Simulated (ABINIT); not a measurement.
# Bands of BiClO along high-symmetry lines

BiClO (space group P4/nmm, No. 129), a = 3.886 Å and c = 7.349 Å. The bands below were taken from a PBEsol calculation by ABINIT (a plane-wave cutoff of 1143 eV). Dots are the computed points. Zero is the top of the valence band.

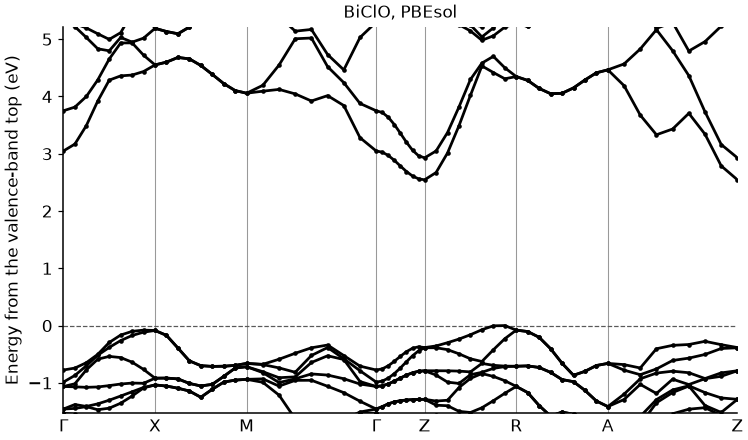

**Where on the path does the valence band peak?** Between R and Z (about 13 % of the way from R).

**Where is the bottom of the conduction band?** At Z.

**Is the gap on this path direct, and how large is it?** Indirect, 2.55 eV; the smallest vertical gap is 2.93 eV.

Gaps from PBEsol tend to fall short of measured ones, often by a third or more. The run leaves out spin–orbit coupling, which for Bi splits and shifts bands noticeably.

Wall times in the study that this comes from, which may hold more runs than are used here (ABINIT, PBEsol, BiClO, 6 atoms, cutoff 42 Ha), all on 8 MPI ranks of Intel Xeon 6975P-C (Granite Rapids), shared host:

| run | k-mesh | wall time |
| --- | --- | --- |
| SCF | 6×6×4 | 79 s |
| bands | – | 65 s |

Each time is that of one step. Some steps read the files of earlier runs, which need not all be listed here.
